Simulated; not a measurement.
Single-point calculation of MgO$_{2}$

- system: MgO$_{2}$ (P1, 3 atoms in the cell)
- method: DFT PBEsol, scalar-relativistic, plane waves, PAW, no spin polarisation

The structure derives from a Materials Project entry. It belongs to a series of runs on one base structure; here: atom 1 (Mg) moved by (-0.100, +0.000) A along [1 1 0] and z. Figures and captions count atoms from 1; the log counts them from 0 in places.

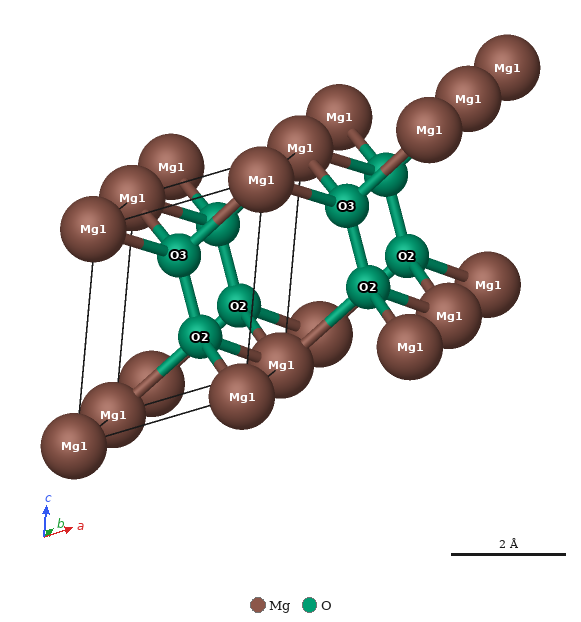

Fig. 1: The input geometry (ball-and-stick view of the cell of the calculation, set on other vectors, repeated 2 × 2 × 1, seen slightly off an axis; atoms are numbered from 1 in the order of the input). An atom can appear more than once, as a periodic image. Near neighbours in the periodic cell (some may lie outside the picture): Mg has 6 O at 2.02 to 2.19 Å; O has 3 Mg at 2.02 to 2.19 Å and 1 O at 1.49 Å.

Summary:

| quantity | value |
| --- | --- |
| outcome | converged |
| space group (tolerance 0.01 Å) | P1 (1) |
| electrons treated | 22 |
| free energy | −3033.6049 eV |
| Fermi energy | 7.422 eV |
| gap on the k-point mesh | 2.23 eV |
| pressure | −4.16 GPa |
| largest force (length of the vector) | 0.751 eV/Å |
| hardware | 1 thread of Intel Xeon @ 2.70GHz, 189 GiB of memory available, shared host |
| wall time | 37 s |
| peak memory | 0.69 GiB |

The input:
```yaml
crystal:
  lattice:
    - [1.604761016, 0.9265092046, 3.4939788749]
    - [-1.604761016, 0.9265092046, 3.4939788749]
    - [0.0, -1.8530184092, 3.4939788749]
  atoms:
    - { symbol: Mg, position: [-0.0347514384, 0.0093116199, 0.0254398185] }
    - { symbol: O, position: [0.428786, 0.428786, 0.428786] }
    - { symbol: O, position: [0.571214, 0.571214, 0.571214] }
basis:
  ecutwfc: 420
kpoints:
  mp_grid: { grid: [12, 12, 12] }
hamiltonian:
  xc: pbesol
scf:
  occupations: { method: gaussian, width: 0.05 }
output:
  forces: true
  stress: true
  eigenvalues: true
  write_density: true
  write_potential: true
  elf: true
  volumetric_format: npy
```

Launch command:
```bash
dft run input.yaml --threads 1 --pin off --max-ram 2560MiB --backend cpu --events-out ev --progress --plain --runs-dir out
```

Output:
```
Engine: dft, x86_64-unknown-linux-gnu
Pseudopotentials: kind: paw
Pseudopotential: Mg, paw, valence charge 10, recommended cutoff 420 eV (normal), Mg.paw
Pseudopotential: O, paw, valence charge 6, recommended cutoff 420 eV (normal), O.paw
Functional definition: PBEsol
  exchange = pbesol_x
  correlation = pbesol_c
Crystal: 3 atoms, lattice volume = 31.170 Å³
Basis set: ecut = 420 eV, 617 PW (Γ), exchange–correlation on 54×54×54 points (8 copies of the dense FFT grid, shifted against one another)
Bands: 15, of which v1, the nominal top of the filled ones, is band 11 counted from 1 (10 counted from 0)
Symmetry: 1 space group operations
Space group: P1 (ITA 1), of the structure as read, at distance tolerance 3.1e-5 Å
k-points: 868 of 1728 (time reversal used)
Non-local potential: Mg, projectors of the file, l = 0: 3, l = 1: 2, l = 2: 1
Non-local potential: O, projectors of the file, l = 0: 2, l = 1: 2, l = 2: 1
PAW form: soft (Blöchl's): semilocal exchange-correlation on the pseudo side does not see the compensation charge
PAW frozen core: Mg, regenerated for the run's functional, and the local potential with it (the file was generated under x = pbe(κ = 0.804, μ = 0.2195149727645171), c = pbe(β = 0.06672455060314922))
PAW frozen core: O, regenerated for the run's functional, and the local potential with it (the file was generated under x = pbe(κ = 0.804, μ = 0.2195149727645171), c = pbe(β = 0.06672455060314922))
PAW one-centre angular grid: Mg, 110 points (default); XC on 64 Gauss nodes
PAW one-centre angular grid: O, 110 points (default); XC on 64 Gauss nodes
Initial density: superposition of atomic densities (neutral atoms: chi_scale 0, normalization atom), corrected by the library's trained network
Initial wavefunctions: pseudopotential atomic-orbital guess
Functional: x = pbesol(κ = 0.804, μ = 0.12345679012345678), c = pbesol(β = 0.046)
SCF iter   1: F=—  HF=-3033.619476 eV  |F-HF|=—  |Δ(HF+E_count)|=         —  Δρ=1.34e-2  dr2=4.90e-2  ethr=1.77e-3  ⟨swp⟩=5.3  Hψ=69537  notcnv=0
preconditioner: auto → none  [insulator: Δε(μ)=2.228 eV  Ē_g=16.081 eV  σ=0.050 eV  W_gap=1.00  n_scr=14 (ndim 8)  ℏωp=24.9 eV  f_vac=0.038  D(μ)=0.00/eV (n_scr^D=0)  ε∞_Penn≈3.4]
SCF iter   2: F=—  HF=-3033.606164 eV  |F-HF|=—  |Δ(HF+E_count)|=   1.33e-2  Δρ=5.17e-3  dr2=4.47e-3  ethr=2.23e-4  ⟨swp⟩=2.0  Hψ=27882  notcnv=0
SCF iter   3: F=—  HF=-3033.604812 eV  |F-HF|=—  |Δ(HF+E_count)|=   1.35e-3  Δρ=1.38e-3  dr2=1.72e-4  ethr=2.03e-5  ⟨swp⟩=2.0  Hψ=20824  notcnv=0
SCF iter   4: F=—  HF=-3033.604932 eV  |F-HF|=—  |Δ(HF+E_count)|=   1.20e-4  Δρ=1.85e-4  dr2=3.33e-6  ethr=7.84e-7  ⟨swp⟩=2.1  Hψ=20772  notcnv=0
SCF iter   5: F=—  HF=-3033.604944 eV  |F-HF|=—  |Δ(HF+E_count)|=   1.19e-5  Δρ=7.31e-5  dr2=1.32e-6  ethr=1.51e-8  ⟨swp⟩=2.0  Hψ=18253  notcnv=0
SCF iter   6: F=-3033.604944 eV  HF=-3033.604944 eV  |F-HF|=1.48e-8  |Δ(HF+E_count)|=   2.85e-7  Δρ=1.83e-5  dr2=5.93e-8  ethr=4.55e-10  ⟨swp⟩=7.0  Hψ=80017  notcnv=0
SCF 1 converged in 6 iterations: F = -3033.604944 eV  dr2 = 5.93e-8
  greatest PAW one-centre occupation: 1.000 electrons in one spin orbital (limit 2), on the Mg atom at site 0 (counted from 0), in its partial waves of l = 0
```

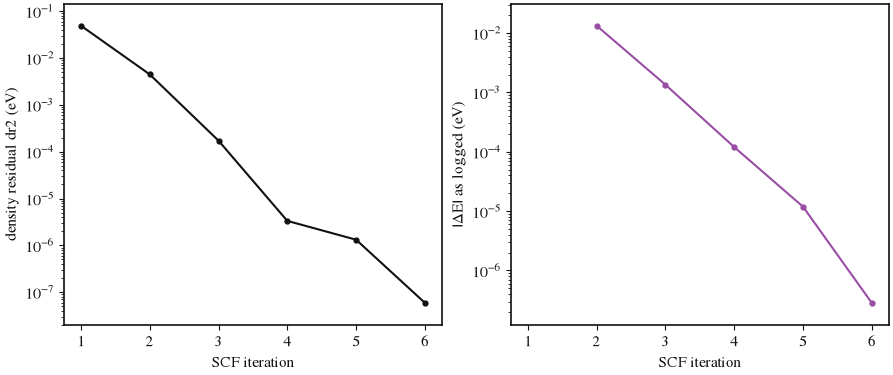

Fig. 2: Convergence of the self-consistent field: density residual dr2 and size of the energy change against the SCF iteration. The residual falls at every step.

```
SCF converged after 6 iterations
Free energy (F): -3033.604944 eV
Harris-Foulkes:  -3033.604944 eV  (|F-HF|=1.48e-8)
Internal energy: -3033.604944 eV  (E = F + TS)
E sigma→0 (E₀):  -3033.604944 eV
Fermi energy:    7.422311 eV
--- Per-component energies (eV) ---
  E_band       = -354.687514
  E_kinetic    = 424.845314
  E_local      = -2144.742072  (includes V_loc(G=0)·N_el)
  E_nonlocal   = 192.723360
  E_hartree    = 746.491433
  E_xc         = -174.359690
  E_vxc        = -224.132207  (∫ρ·V_xc dr)
  E_paw        = -584.728214  (= ΣΔE_a)
  E_vpaw       = -96.371035  (= ΣTr[D̂ρ^β])
  E_aug_tail   = 0.004869  (compensation charges beyond the density's cutoff)
  E_ewald      = -1493.969381
  E_core_change = 0.129438  (= ΣΔE_core)
  E_smearing   = -0.000000  (= −TS)
  E_closure    = -0.000000  (closes the sum)
  Σ components = -3033.604944   (vs F -3033.604944, Δ=0.00e0)
--- Forces (eV/Å), atoms counted from 1 ---
  atom   1  Mg     0.53137198     0.53128270    -0.01101312
  atom   2  O     -0.33530492    -0.26574075     0.37836833
  atom   3  O     -0.19607199    -0.26554943    -0.36772469
  max |Σ_I F_I| component: 3.69e-4 eV/Å
--- Stress (GPa, compression-positive) ---
       -3.020860       0.305655      -0.683092
        0.305656      -3.030041      -0.001616
       -0.683093      -0.001615      -6.441515
  P = ⅓ Tr σ = -4.1641 GPa (-41.641 kbar)
--- Band table (eV; the first three rows and the last of 868) ---
  k-point 0: bands = ["-66.7940", "-33.7548", "-33.7286", "-33.7261", "-14.9343", "-8.1782", "-1.3999", "2.9712", "2.9763", "5.4960", "5.5053", "10.7753", "11.0953", "18.2825", "20.0623"]
  k-point 1: bands = ["-66.7938", "-33.7545", "-33.7303", "-33.7272", "-14.9015", "-8.1990", "-1.3482", "2.7729", "2.9504", "5.4457", "5.4710", "10.8903", "11.2484", "18.3072", "20.1511"]
  k-point 2: bands = ["-66.7934", "-33.7537", "-33.7363", "-33.7289", "-14.8106", "-8.2556", "-1.2058", "2.2615", "2.8869", "5.3300", "5.3855", "10.9201", "11.8959", "18.3715", "19.0590"]
  k-point 867: bands = ["-66.7939", "-33.7590", "-33.7287", "-33.7262", "-14.4253", "-9.8183", "1.3348", "2.4539", "2.4663", "6.2994", "6.3052", "8.5393", "11.1863", "15.5621", "20.3678"]
```

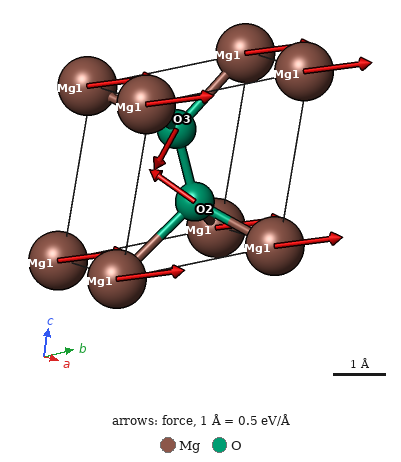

Fig. 3: Forces on the atoms as red arrows (ball-and-stick view of the cell of the calculation, set on other vectors, seen slightly off an axis; atoms are numbered from 1 in the order of the input). The largest act on Mg1 (0.75 eV/Å); O2 (0.57 eV/Å); O3 (0.49 eV/Å). The geometry is not a stationary point of this energy.

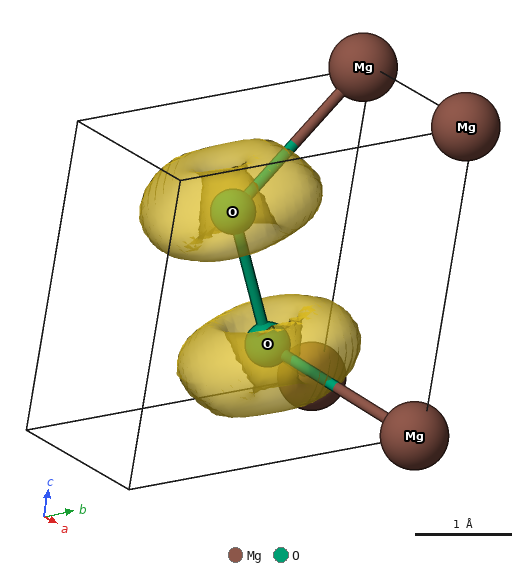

Fig. 4: Isosurface of the ELF at 0.75 (yellow), seen slightly off an axis. Only the valence region is drawn (cores and ρ < 0.01 e/Å³ removed). Sticks mark near contacts. The outline is the cell set on symmetry axes. Along the contacts the grid gives the following. O–O (1.49 Å): the ELF peaks at about 0.70 between the atoms. Mg–O (2.02 Å): the ELF is about 0.35 at the midpoint. Core electrons are frozen (PAW), so the fields are smoothed inside the atomic spheres.

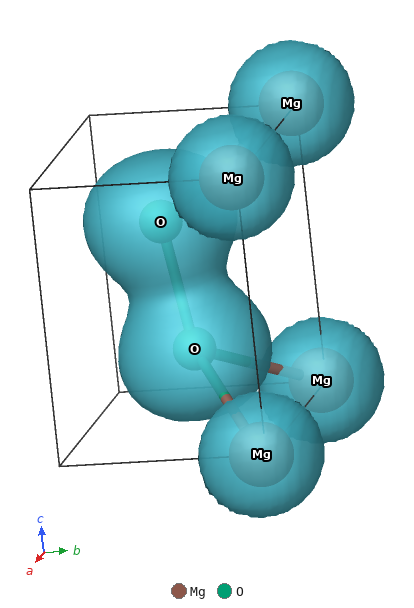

Fig. 5: Isosurface of the valence charge density (pseudo) at 0.6 e/Å³ (cyan), seen slightly off an axis. Sticks mark near contacts. The outline is the cell set on symmetry axes. At this value the density breaks into separate islands; it holds about 80 % of the electrons treated as valence (semicore included). It is pinched off along the Mg–O (2.02 Å), Mg–O (2.09 Å) and Mg–O (2.13 Å) contacts. On the grid the lowest density along these lines, outside the cores, is 1.7 e/Å³ (O–O, 1.49 Å), 0.34 e/Å³ (Mg–O, 2.02 Å), 0.29 e/Å³ (Mg–O, 2.09 Å) and 0.26 e/Å³ (Mg–O, 2.13 Å).

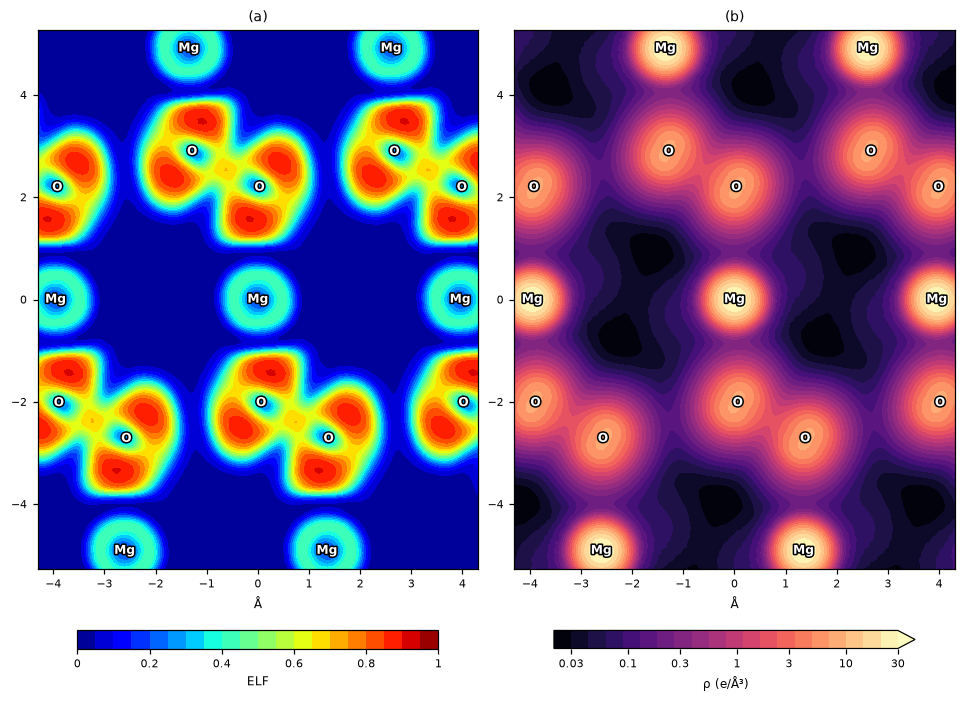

Fig. 6: (a) electron localisation function; (b) valence pseudo-density on the (11̄0) plane of the conventional cell. The section cuts through Mg and O sites. O–O (1.49 Å): ρ is about 1.7 e/Å³ halfway; the ELF peaks at about 0.70 between the atoms. Mg–O (2.02 Å): ρ at the midpoint is about 0.4 e/Å³; the ELF is about 0.35 at the midpoint. Away from the nuclei the density in this plane falls to 0.02 e/Å³ at its lowest.
